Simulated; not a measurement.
**C2H6FSi radical: reading failed and doubtful runs**

3 inputs were typed for C2H6FSi radical. Each is run as it stands; the log then has to tell whether the result can be used.

Program: an electronic-structure code, Gaussian basis. Level of theory: the settings change from run to run. These are calculated values, not measurements.

### 1 The geometry

The geometry comes from an earlier relaxation with PBE0-D4 in a triple-zeta def2 set; it is a stationary point, not always the lowest conformer.

SMILES `CC[SiH]F`, 10 atoms, charge 0, spin multiplicity 2.

Atoms are counted from 1 here; the program's logs count them from 0.

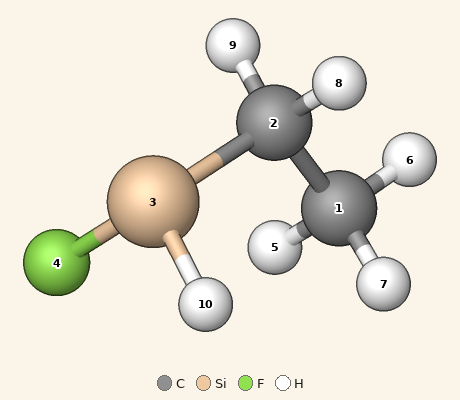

The geometry (carbon grey, silicon light orange, fluorine green, hydrogen white); atoms are numbered from 1 in the order of the file.

### 2 Try 1

Contents of in.yaml:

```yaml
crystal:
  periodic: [false, false, false]
  atoms:
    - {symbol: C, position_ang: [-0.270835, 0.729294, 0.027107]}
    - {symbol: C, position_ang: [-0.226146, -0.276696, 0.389659]}
    - {symbol: Si, position_ang: [0.551848, -0.850183, -0.226872]}
    - {symbol: F, position_ang: [0.361061, -0.837298, -1.332365]}
    - {symbol: H, position_ang: [-0.421730, 0.640364, -0.614099]}
    - {symbol: H, position_ang: [-0.849436, 0.968238, 0.344900]}
    - {symbol: H, position_ang: [0.300792, 1.093438, 0.115114]}
    - {symbol: H, position_ang: [-0.091749, -0.248724, 1.137265]}
    - {symbol: H, position_ang: [-0.942133, -0.536571, 0.274330]}
    - {symbol: H, position_ang: [1.369143, -0.573673, -0.113795]}
basis:
  gaussian: {orbitals: STO-3G}
total_charge: 1
hamiltonian: {xc: {name: CAM-B3LYP}}
scf: {lower_state_search: light}
```

Command:

```console
> dft run in.yaml --threads 4 --pin off --events-out ev --progress --plain --max-ram 10444MiB
```

The program printed:

```text
Functional definition: CAM-B3LYP
  name "CAM-B3LYP"
  cite "Yanai, Tew & Handy, Chem. Phys. Lett. 393, 51 (2004) doi:10.1016/j.cplett.2004.06.011"
  cite "Iikura, Tsuneda, Yanai & Hirao, J. Chem. Phys. 115, 3540 (2001) doi:10.1063/1.1383587"
  cite "Becke, Phys. Rev. A 38, 3098 (1988) doi:10.1103/PhysRevA.38.3098"
  cite "Lee, Yang & Parr, Phys. Rev. B 37, 785 (1988) doi:10.1103/PhysRevB.37.785"
  cite "Vosko, Wilk & Nusair, Can. J. Phys. 58, 1200 (1980) doi:10.1139/p80-159"
  parameter alpha = 0.19
  parameter beta = 0.46
  parameter omega = 0.33/bohr
  parameter ac = 0.81
  # Exact exchange under (alpha + beta erf(omega r))/r, Becke's under what is left of 1/r.
  exchange = (1 - alpha - beta)*b88_x + beta*b88_x_sr(omega) + alpha*exact_x + beta*exact_x_lr(omega)
  correlation = (1 - ac)*vwn5_c + ac*lyp_c
392 factors; integrals over basis functions are off by at most 5.4e-5 eV
165 factors; integrals over basis functions are off by at most 1.2e-6 eV
mean field evaluation 1: about -12513.2960 eV, gradient 2.5e1 eV
mean field evaluation 2: about -12514.9929 eV, gradient 1.2e1 eV
mean field evaluation 4: about -12515.3326 eV, gradient 3.1e-1 eV
mean field evaluation 8: about -12515.3288 eV, gradient 2.1e-3 eV
mean field -12515.32882156 eV, -459.9298509976 hartree, gradient 1.2e-5 eV, S^2 0.000000; 0 other end points of the search recorded, 0 dependent functions left out
reference -12515.32889541 eV, -459.9298537118 hartree; 20, 20 occupied and 10, 10 virtual orbitals, 392 factors
Total energy: -12515.32889541 eV, -459.9298537118 hartree
```

It took 0.35 s on 4 threads of Arm Neoverse V2, shared host.

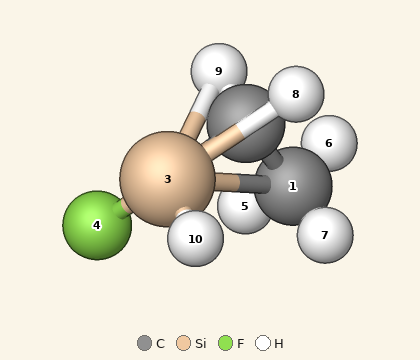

The geometry of this input.

What is wrong: It ended without an error, which proves nothing about the input. The geometry is squeezed well below its size. The shortest distance is 0.66 Å (C1–H5), against 1.09 Å in the relaxed molecule. It also asks for charge 1 and multiplicity 1, another species or state than the molecule above. Its energy is no property of the relaxed molecule. Fix: use the relaxed coordinates, and set charge and spin to those of the species named.

### 3 Try 2

Contents of in.yaml:

```yaml
crystal:
  periodic: [false, false, false]
  atoms:
    - {symbol: C, position_ang: [-0.607719, 1.004982, 0.068853]}
    - {symbol: C, position_ang: [-0.395194, -0.552778, 0.474702]}
    - {symbol: Si, position_ang: [0.702361, -1.324395, -0.161544]}
    - {symbol: F, position_ang: [0.827569, -1.168850, -1.893626]}
    - {symbol: H, position_ang: [-0.683062, 0.969435, -1.201782]}
    - {symbol: H, position_ang: [-1.424987, 1.334303, 0.617562]}
    - {symbol: H, position_ang: [0.076379, 1.750924, 0.294465]}
    - {symbol: H, position_ang: [-0.336951, -0.649957, 1.461709]}
    - {symbol: H, position_ang: [-1.365467, -1.174200, 0.276136]}
    - {symbol: H, position_ang: [2.267781, -0.748192, -0.259228]}
basis:
  gaussian: {orbitals: def2-TZVP, final_grid: {core_spheres: 1, valence_spheres: 1, degree: 3}}
magnetization: {spin_polarized: true, initial_magnetization: 1}
hamiltonian: {xc: {name: r2SCAN}}
```

Same command.

The program printed:

```text
Functional definition: r2SCAN
  name "r2SCAN"
  cite "Furness, Kaplan, Ning, Perdew & Sun, J. Phys. Chem. Lett. 11, 8208 (2020) doi:10.1021/acs.jpclett.0c02405"
  cite "Furness, Kaplan, Ning, Perdew & Sun, J. Phys. Chem. Lett. 11, 9248 (2020) doi:10.1021/acs.jpclett.0c03077"
  parent r2scan
  parameter k0 = 0.174
  parameter k1 = 0.065
  parameter a1 = 4.9479
  exchange = r2scan_x(k0 = k0, k1 = k1, a1 = a1)
  correlation = r2scan_c
1032 factors; their error is unknown
mean field evaluation 1: about -12748.3690 eV, gradient 5.5e1 eV
mean field evaluation 2: about -12725.2028 eV, gradient 8.5e1 eV
mean field evaluation 4: about -12761.5438 eV, gradient 5.0e0 eV
mean field evaluation 8: about -12725.1072 eV, gradient 2.7e2 eV
mean field evaluation 16: about -12938.2805 eV, gradient 2.8e1 eV
mean field evaluation 32: about -12723.6676 eV, gradient 2.8e2 eV
mean field evaluation 64: about -13025.2466 eV, gradient 5.8e-5 eV
mean field evaluation 96: about -13018.4768 eV, gradient 5.0e1 eV
mean field evaluation 128: about -13030.4970 eV, gradient 1.2e0 eV
mean field evaluation 160: about -13026.9958 eV, gradient 2.1e1 eV
a density is far from that of the atoms, so the factors are made again for it
1663 factors; integrals over basis functions are off by at most 4.2e-5 eV
mean field evaluation 192: about -13017.4458 eV, gradient 3.0e1 eV
mean field evaluation 224: about -12753.9349 eV, gradient 2.0e1 eV
mean field evaluation 256: about -13030.1469 eV, gradient 3.9e0 eV
mean field evaluation 288: about -12722.9926 eV, gradient 2.8e2 eV
mean field evaluation 320: about -12909.0959 eV, gradient 4.3e1 eV
mean field evaluation 352: about -13015.4047 eV, gradient 5.4e1 eV
mean field evaluation 384: about -13030.4087 eV, gradient 9.1e-1 eV
mean field evaluation 416: about -13029.8164 eV, gradient 1.3e1 eV
mean field -13031.24823776 eV, -478.8895398403 hartree, gradient 2.5e-5 eV, S^2 8.086849; 11 other end points of the search recorded, 0 dependent functions left out
reference -13031.24825990 eV, -478.8895406539 hartree; 21, 20 occupied and 145, 146 virtual orbitals, 1663 factors
Total energy: -13031.24825990 eV, -478.8895406539 hartree
```

Wall time 37 s (4 threads of Arm Neoverse V2, shared host); peak memory 0.48 GiB.

Diagnosis: It ended without an error, which proves nothing about the input. The integration grid is far too coarse. Its coordinates are also moved off the relaxed structure (shortest distance 0.99 Å, against 1.09 Å), and have to be restored too. Its energy carries the error of the grid. To mend it, drop final_grid and take the default grid.

### 4 Try 3

Contents of in.yaml:

```yaml
crystal:
  periodic: [false, false, false]
  atoms:
    - {symbol: C, position_ang: [-0.451392, 1.041848, 0.038724]}
    - {symbol: C, position_ang: [-0.376910, -0.395280, 0.556655]}
    - {symbol: Si, position_ang: [0.919746, -1.416971, -0.324103]}
    - {symbol: F, position_ang: [0.601769, -1.395497, -1.903379]}
    - {symbol: H, position_ang: [-0.702883, 1.067273, -1.023498]}
    - {symbol: H, position_ang: [-1.213480, 1.613729, 0.574834]}
    - {symbol: H, position_ang: [0.501320, 1.562054, 0.164449]}
    - {symbol: H, position_ang: [-0.131070, -0.414540, 1.624665]}
    - {symbol: H, position_ang: [-1.345904, -0.894285, 0.457217]}
    - {symbol: H, position_ang: [2.281904, -0.819532, -0.162564]}
basis:
  gaussian: {orbitals: def2-TZVPP}
magnetization: {spin_polarized: true, initial_magnetization: 5}
hamiltonian: {xc: {name: wB97X-V}}
output: {forces: true}
```

Same command.

The program printed:

```text
Functional definition: wB97X-V
  name "wB97X-V"
  cite "Mardirossian & Head-Gordon, Phys. Chem. Chem. Phys. 16, 9904 (2014) doi:10.1039/C3CP54374A"
  cite "Becke, J. Chem. Phys. 107, 8554 (1997) doi:10.1063/1.475007"
  cite "Vydrov & Van Voorhis, J. Chem. Phys. 133, 244103 (2010) doi:10.1063/1.3521275"
  parameter omega = 0.3/bohr
  parameter cx = 0.167
  parameter cx1 = 0.603
  parameter cx2 = 1.194
  parameter css0 = 0.556
  parameter css1 = -0.257
  parameter cos0 = 1.219
  parameter cos1 = -1.850
  parameter b = 6.0
  parameter c = 0.01
  exchange = spin_sum(e_x_unif_sr(omega)*poly(b97_u_x, 1 - cx, cx1, cx2)) + cx*exact_x_sr(omega) + exact_x_lr(omega)
  correlation = spin_sum(e_c_pw_same_spin*poly(b97_u_same, css0, css1))
      + integral(e_c_pw_opposite_spin*poly(b97_u_opposite, cos0, cos1)) + vv10(b, c)
1161 factors; their error is unknown
283 factors; integrals over basis functions are off by at most 1.2e-5 eV
mean field evaluation 1: about -12744.8279 eV, gradient 2.6e1 eV
mean field evaluation 2: about -12745.6368 eV, gradient 2.8e1 eV
mean field evaluation 4: about -12748.1653 eV, gradient 2.3e0 eV
mean field evaluation 8: about -12748.3241 eV, gradient 3.9e-1 eV
mean field evaluation 16: about -12748.5172 eV, gradient 1.2e0 eV
mean field evaluation 32: about -12748.6706 eV, gradient 1.3e0 eV
mean field -12748.74293279 eV, -468.5076613718 hartree, gradient 1.6e-5 eV, S^2 8.755407; 6 other end points of the search recorded, 0 dependent functions left out
the calculation of the forces begins
reference -12748.74293456 eV, -468.5076614369 hartree; 23, 18 occupied and 196, 201 virtual orbitals, 1161 factors
Total energy: -12748.74293456 eV, -468.5076614369 hartree
Atom 0 at    -0.451392     1.041848     0.038724 Å, force     1.444469    -1.801410    -0.549614 eV/Å
Atom 1 at    -0.376910    -0.395280     0.556655 Å, force    -5.897788     5.029466     2.386818 eV/Å
Atom 2 at     0.919746    -1.416971    -0.324103 Å, force     0.171796    -2.768938     1.087458 eV/Å
Atom 3 at     0.601769    -1.395497    -1.903379 Å, force    -0.427855     0.034797    -2.525888 eV/Å
Atom 4 at    -0.702883     1.067273    -1.023498 Å, force    -0.315375    -0.027188    -0.144990 eV/Å
Atom 5 at    -1.213480     1.613729     0.574834 Å, force    -0.671283     0.019005     0.550549 eV/Å
Atom 6 at     0.501320     1.562054     0.164449 Å, force     0.054555    -0.043294     0.200901 eV/Å
Atom 7 at    -0.131070    -0.414540     1.624665 Å, force     1.243400    -0.457758     0.138225 eV/Å
Atom 8 at    -1.345904    -0.894285     0.457217 Å, force    -0.715689    -0.641676    -0.717574 eV/Å
Atom 9 at     2.281904    -0.819532    -0.162564 Å, force     5.113768     0.656997    -0.425884 eV/Å
Dipole moment:    -0.292446     0.569234     0.404259 e Å
```

Run time: 26 s. Hardware: 4 threads of Arm Neoverse V2, shared host; peak memory 1.1 GiB.

**Diagnosis.** It ended without an error, which proves nothing about the input. The spin is set far too high for this molecule. It asks for 5 unpaired electrons; the ground state has 1. Its energy belongs to an excited spin state, not the ground state. Cure: set initial_magnetization back to that of the ground state.

### 5 How the tries ended

```csv
try,level,ended,cause,time
1,CAM-B3LYP/STO-3G,converged,the geometry is squeezed well below its size,0.35 s
2,r2SCAN/def2-TZVP,converged,the integration grid is far too coarse,37 s
3,wB97X-V/def2-TZVPP,converged,the spin is set far too high for this molecule,26 s
```

3 converged. The dangerous case is the input that converges on a wrong geometry, charge, spin, basis or grid: often only a look at the input shows it.
